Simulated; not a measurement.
# Mo on the Al site in Al₂O₃: how the atoms around it move

Mo on the Al site in Al₂O₃, a crystal with space group R3̄c: charge state +2, in a supercell of 80 atoms whose total spin moment was set to 1 μB. The atoms were relaxed with PBEsol.

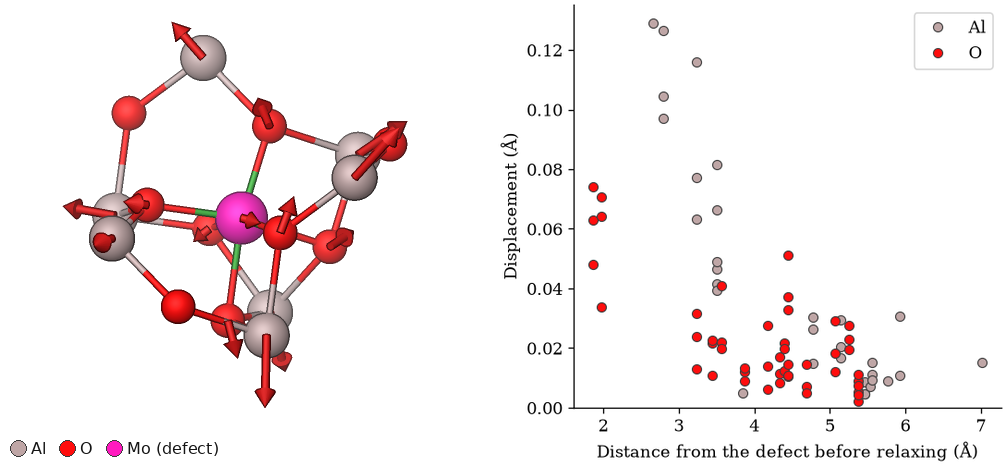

Left: the surroundings of the defect before relaxing, with arrows 12 times as long as the displacements. Right: how far each other atom moves.

The nearest neighbours of the Mo atom are six O. Some of them move toward it and others away: O from 1.86–1.97 Å to 1.83–2.03 Å. The largest displacement of another atom is 0.13 Å; beyond 4.8 Å, half the shortest distance between a defect and its periodic image, no atom moves by more than 0.04 Å.

Measured cost: 3.4 min on 4 threads of Arm Neoverse V2, shared host (relaxation of atoms, PBEsol, spin-polarised, Al31MoO48, 80 atoms, charge +2, k-mesh 1×1×1, cutoff 420 eV).
